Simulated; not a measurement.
# Single-point calculation, with input and output: SiC

SiC (12 atoms in the cell), computed with DFT LDA, scalar-relativistic, plane waves, PAW, PAW set soft_1, no spin polarisation.

The structure derives from an entry of the Crystallography Open Database. Figures and captions count atoms from 1; the log counts them from 0 in places.

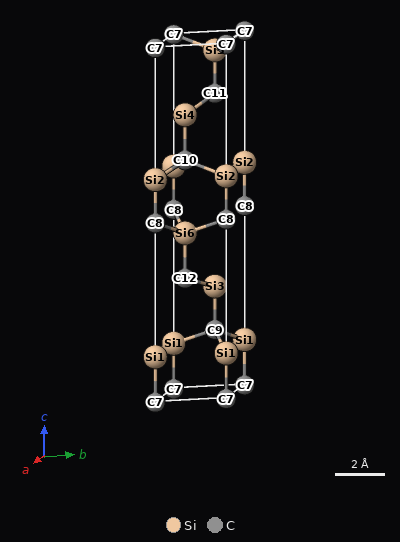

**Figure 1.** The structure as given in the input (ball-and-stick view of the cell of the calculation, seen slightly off an axis; atoms are numbered from 1 in the order of the input). Near neighbours in the crystal (not all of them lie inside the picture): Si has 4 C at 1.80 to 1.89 Å; C has 4 Si at 1.80 to 1.89 Å.

## Input file
```yaml
crystal:
  lattice:
    - [3.0081553797, 0.0, 0.0]
    - [-1.5040776899, 2.6051389773, 0.0]
    - [0.0, 0.0, 14.7601865966]
  atoms:
    - { symbol: Si, position: [0.0, 0.0, 0.1250762363] }
    - { symbol: Si, position: [0.0, 0.0, 0.6250039397] }
    - { symbol: Si, position: [0.3333333333, 0.6666666667, 0.291854967] }
    - { symbol: Si, position: [0.6666666667, 0.3333333333, 0.7917809936] }
    - { symbol: Si, position: [0.3333333333, 0.6666666667, 0.9583361198] }
    - { symbol: Si, position: [0.6666666667, 0.3333333333, 0.4582785728] }
    - { symbol: C, position: [0.0, 0.0, 0.9968094781] }
    - { symbol: C, position: [0.0, 0.0, 0.5025653077] }
    - { symbol: C, position: [0.3333333333, 0.6666666667, 0.1695072304] }
    - { symbol: C, position: [0.6666666667, 0.3333333333, 0.6641488972] }
    - { symbol: C, position: [0.3333333333, 0.6666666667, 0.836086431] }
    - { symbol: C, position: [0.6666666667, 0.3333333333, 0.3305518266] }
basis:
  ecutwfc: 520.0
kpoints:
  mp_grid: { grid: [12, 12, 2] }
hamiltonian:
  xc: lda
  pseudopotentials: { kind: paw, paw: { folder: soft_1 } }
scf:
  occupations: { method: gaussian, width: 0.05 }
output:
  forces: true
  stress: true
  eigenvalues: true
  write_density: true
  write_potential: true
  elf: true
  volumetric_format: npy
```

Run as:
```bash
dft run input.yaml --threads 4 --pin off --max-ram 8192MiB --backend cpu --events-out ev --progress --plain --runs-dir out
```

## Output
```
Warning: [file] the record states the generating functional pbe (its physics header spells it `PBE`), which answers neither for hamiltonian.xc's functional nor for the lda family's — results may be inconsistent (PPs are generated against a specific XC)
Warning: [file] the record states the generating functional pbe (its physics header spells it `PBE`), which answers neither for hamiltonian.xc's functional nor for the lda family's — results may be inconsistent (PPs are generated against a specific XC)
Engine: dft, aarch64-unknown-linux-gnu
Pseudopotentials: kind: paw
Pseudopotential: Si, paw, valence charge 4, recommended cutoff 420 eV (normal), [file]
Pseudopotential: C, paw, valence charge 4, recommended cutoff 420 eV (normal), [file]
Functional definition: SPW92
  exchange = slater_x
  correlation = pw_c
Crystal: 12 atoms, lattice volume = 115.671 Å³
Basis set: ecut = 520 eV, 3115 PW (Γ)
Bands: 36, of which v1, the nominal top of the filled ones, is band 24 counted from 1 (23 counted from 0)
Symmetry: 6 space group operations
Space group: P3m1 (ITA 156), of the structure as read, at distance tolerance 4.9e-5 Å
k-points: 38 of 288 (time reversal used)
Non-local potential: Si, projectors of the file, l = 0: 2, l = 1: 2, l = 2: 1
Non-local potential: C, projectors of the file, l = 0: 2, l = 1: 2, l = 2: 1
PAW form: soft (Blöchl's): semilocal exchange-correlation on the pseudo side does not see the compensation charge
PAW frozen core: Si, regenerated for the run's functional, and the local potential with it (the file was generated under x = pbe(κ = 0.804, μ = 0.2195149727645171), c = pbe(β = 0.06672455060314922))
PAW frozen core: C, regenerated for the run's functional, and the local potential with it (the file was generated under x = pbe(κ = 0.804, μ = 0.2195149727645171), c = pbe(β = 0.06672455060314922))
PAW one-centre angular grid: Si, 110 points (default); XC on 64 Gauss nodes
PAW one-centre angular grid: C, 110 points (default); XC on 64 Gauss nodes
Initial density: superposition of atomic densities (chi_scale 0.1, normalization cell, long waves kept (reshape's long-wave potential 0.01 eV rms))
Initial wavefunctions: pseudopotential atomic-orbital guess
Functional: x = slater, c = lda
SCF iter   1: F=—  HF=-5123.410466 eV  |F-HF|=—  |Δ(HF+E_count)|=         —  Δρ=1.53e-1  dr2=3.17e1  ethr=3.10e-3  ⟨swp⟩=7.4  Hψ=7579  notcnv=0  defer=20
preconditioner: auto → none  [insulator: Δε(μ)=3.947 eV  Ē_g=13.340 eV  σ=0.050 eV  W_gap=1.00  n_scr=10 (ndim 8)  ℏωp=23.9 eV  f_vac=0.000  D(μ)=0.00/eV (n_scr^D=0)  ε∞_Penn≈4.2]
SCF iter   2: F=—  HF=-5113.151005 eV  |F-HF|=—  |Δ(HF+E_count)|=    1.03e1  Δρ=3.57e-2  dr2=1.03e0  ethr=3.10e-3  ⟨swp⟩=4.3  Hψ=3483  notcnv=0  defer=275
SCF iter   3: F=—  HF=-5112.876913 eV  |F-HF|=—  |Δ(HF+E_count)|=   2.74e-1  Δρ=1.26e-2  dr2=1.03e-1  ethr=2.14e-3  ⟨swp⟩=3.1  Hψ=2368  notcnv=0  defer=275
SCF iter   4: F=—  HF=-5112.861881 eV  |F-HF|=—  |Δ(HF+E_count)|=   1.50e-2  Δρ=2.63e-3  dr2=2.97e-2  ethr=2.14e-4  ⟨swp⟩=3.1  Hψ=2082  notcnv=0  defer=275
SCF iter   5: F=—  HF=-5112.853555 eV  |F-HF|=—  |Δ(HF+E_count)|=   8.33e-3  Δρ=4.88e-4  dr2=1.92e-4  ethr=6.19e-5  ⟨swp⟩=2.4  Hψ=1961  notcnv=0  defer=275
SCF iter   6: F=—  HF=-5112.853567 eV  |F-HF|=—  |Δ(HF+E_count)|=   1.23e-5  Δρ=8.74e-5  dr2=1.33e-5  ethr=4.00e-7  ⟨swp⟩=2.3  Hψ=2003  notcnv=0  defer=275
SCF iter   7: F=—  HF=-5112.853524 eV  |F-HF|=—  |Δ(HF+E_count)|=   4.35e-5  Δρ=2.92e-5  dr2=8.02e-7  ethr=2.78e-8  ⟨swp⟩=2.2  Hψ=1931  notcnv=0  defer=275
SCF iter   8: F=-5112.853523 eV  HF=-5112.853523 eV  |F-HF|=3.56e-8  |Δ(HF+E_count)|=   9.50e-8  Δρ=7.85e-6  dr2=6.43e-8  ethr=2.08e-10  ⟨swp⟩=21.2  Hψ=13667  notcnv=0
SCF 1 converged in 8 iterations: F = -5112.853523 eV  dr2 = 6.43e-8
  greatest PAW one-centre occupation: 0.650 electrons in one spin orbital (limit 2), on the C atom at site 7 (counted from 0), in its partial waves of l = 0
```

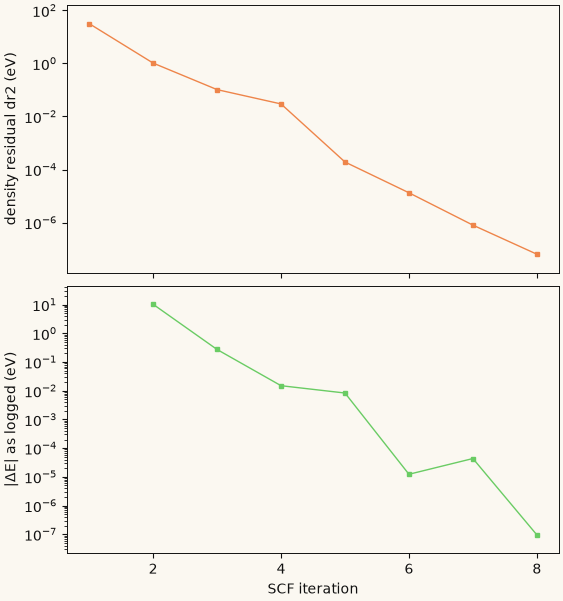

**Figure 2.** Convergence of the self-consistent field: density residual dr2 and size of the energy change against the SCF iteration. The residual falls at every step.

```
SCF converged after 8 iterations
Free energy (F): -5112.853523 eV
Harris-Foulkes:  -5112.853523 eV  (|F-HF|=3.56e-8)
Internal energy: -5112.853523 eV  (E = F + TS)
E sigma→0 (E₀):  -5112.853523 eV
Fermi energy:    11.189605 eV
--- Per-component energies (eV) ---
  E_band       = 196.986157
  E_kinetic    = 822.825613
  E_local      = -559.359387  (includes V_loc(G=0)·N_el)
  E_nonlocal   = 288.505107
  E_hartree    = 186.694973
  E_xc         = -637.098022
  E_vxc        = -662.114712  (∫ρ·V_xc dr)
  E_paw        = -3467.604109  (= ΣΔE_a)
  E_vpaw       = -66.258970  (= ΣTr[D̂ρ^β])
  E_aug_tail   = 0.000061  (compensation charges beyond the density's cutoff)
  E_ewald      = -1747.700738
  E_core_change = 0.882980  (= ΣΔE_core)
  E_smearing   = -0.000000  (= −TS)
  E_closure    = -0.000000  (closes the sum)
  Σ components = -5112.853523   (vs F -5112.853523, Δ=0.00e0)
--- Forces (eV/Å), atoms counted from 1 ---
  atom   1  Si     0.00000000     0.00000000    -0.05374806
  atom   2  Si     0.00000000    -0.00000000     0.18852302
  atom   3  Si     0.00000000     0.00000000     0.10583287
  atom   4  Si     0.00000000    -0.00000000     0.04124087
  atom   5  Si     0.00000000    -0.00000000     0.12658186
  atom   6  Si    -0.00000000     0.00000000     0.03757835
  atom   7  C      0.00000000     0.00000000     1.41053859
  atom   8  C     -0.00000000    -0.00000000    -1.56554724
  atom   9  C     -0.00000000    -0.00000000    -1.45289344
  atom  10  C      0.00000000     0.00000000     1.31693737
  atom  11  C     -0.00000000    -0.00000000    -1.50749285
  atom  12  C      0.00000000     0.00000000     1.35243427
  max |Σ_I F_I| component: 1.44e-5 eV/Å
--- Stress (GPa, compression-positive) ---
       13.065351       0.000000       0.000000
        0.000000      13.065351       0.000000
        0.000000       0.000000      13.549917
  P = ⅓ Tr σ = 13.2269 GPa (132.269 kbar)
--- Band table (eV; the first three rows and the last of 38) ---
  k-point 0: bands = ["-5.7426", "-5.1944", "-5.1543", "-3.5405", "-3.5086", "-1.8420", "1.1860", "3.7464", "3.7861", "7.7432", "7.7719", "9.0185", "9.0185", "9.2003", "9.2003", "9.3054", "9.3054", "9.8457", "9.8457", "9.9213", "9.9213", "10.1679", "10.2199", "10.2199", "15.9679", "16.1169", "16.5507", "17.0557", "17.2507", "17.4032", "17.4032", "17.4245", "17.6637", "17.6637", "17.9538", "17.9658"]
  k-point 1: bands = ["-5.6067", "-5.5920", "-4.5798", "-4.3549", "-2.4820", "-2.4640", "2.0369", "2.0535", "5.6483", "5.8596", "9.0668", "9.0668", "9.0882", "9.0882", "9.4260", "9.4263", "9.4263", "9.4536", "9.6824", "9.6824", "10.1086", "10.1086", "10.1386", "10.1386", "16.0060", "16.0462", "16.7352", "16.8066", "17.4672", "17.4672", "17.5310", "17.5398", "17.5398", "17.5969", "17.9123", "18.0414"]
  k-point 2: bands = ["-5.6148", "-5.0683", "-5.0278", "-3.4200", "-3.3879", "-1.7339", "1.3060", "3.8336", "3.8741", "7.7001", "7.7391", "8.3192", "8.5964", "8.6966", "8.7637", "9.0059", "9.0866", "9.3808", "9.4646", "9.7456", "9.7863", "9.8080", "10.0950", "10.1756", "16.1351", "16.3646", "16.5117", "16.9320", "17.1247", "17.2148", "17.4932", "17.6698", "17.7169", "17.7910", "17.8367", "17.9685"]
  k-point 37: bands = ["-0.8253", "-0.8208", "-0.6856", "-0.6570", "-0.6238", "-0.6092", "2.5033", "2.5277", "2.6450", "2.7002", "3.0381", "3.0833", "4.0720", "4.2445", "4.6290", "4.7288", "5.0338", "5.1114", "6.9712", "7.0652", "7.3562", "7.5331", "7.7767", "7.9375", "13.7326", "13.8531", "14.4654", "14.7018", "15.7699", "15.9704", "17.7218", "17.7561", "18.9781", "19.2807", "19.8227", "19.8534"]
```

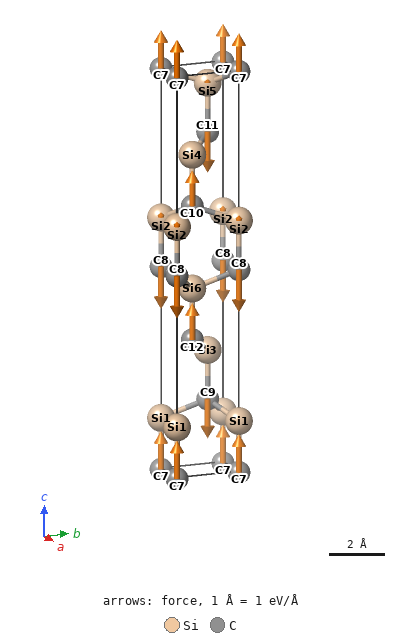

**Figure 3.** Forces on the atoms as orange arrows (ball-and-stick view of the cell of the calculation, seen slightly off an axis; atoms are numbered from 1 in the order of the input); the smallest are left out. The largest act on C8 (1.57 eV/Å); C11 (1.51 eV/Å); C9 (1.45 eV/Å); C7 (1.41 eV/Å), among others. The geometry is not a stationary point of this energy.

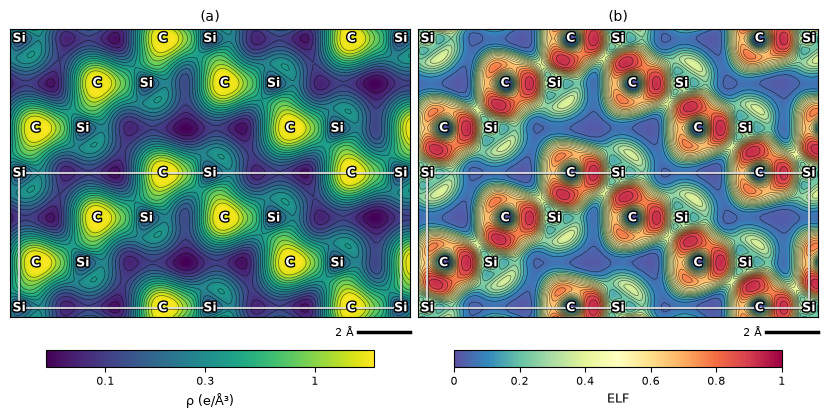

**Figure 4.** (a) valence pseudo-density; (b) electron localisation function on the (110) plane of the conventional cell. Si–C (1.80 Å): ρ at the midpoint is about 0.99 e/Å³; the ELF peaks at about 0.95 between the atoms, which marks a shared electron pair. Away from the nuclei the density in this plane falls to 0.05 e/Å³ at its lowest. The fields are those of the smooth PAW valence density.

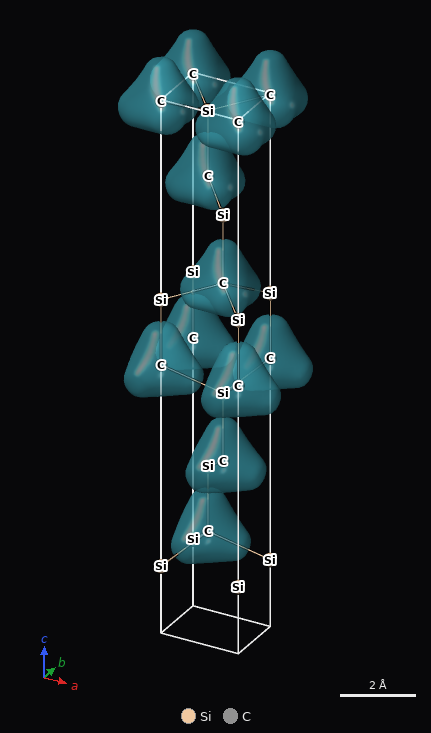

**Figure 5.** Isosurface of the valence charge density (pseudo) at 0.6 e/Å³ (cyan), seen slightly off an axis. Sticks mark near contacts. The outline is the cell set on symmetry axes. At this value the density breaks into separate islands; it holds about 50 % of the electrons treated as valence. On the grid the lowest density along these lines, outside the cores, is 0.79 e/Å³ (Si–C, 1.80 Å) and 0.72 e/Å³ (Si–C, 1.86 Å).

## Results in brief

| quantity | value |
| --- | --- |
| outcome | converged |
| space group (tolerance 0.01 Å) | P3m1 (156) |
| electrons treated | 48 |
| free energy | −5112.8535 eV |
| Fermi energy | 11.190 eV |
| gap on the k-point mesh | 1.94 eV |
| pressure | 13.23 GPa |
| largest force (length of the vector) | 1.566 eV/Å |
| hardware | 4 threads of Arm Neoverse V1, 24 GiB of memory available, shared host |
| wall time | 7 s (CPU time 27 s) |
| peak memory | 0.49 GiB |

## Notes

The program warns: the PAW datasets were made with another functional. The cell is under a pressure of 13.2 GPa at this level, so it is not at its equilibrium volume.
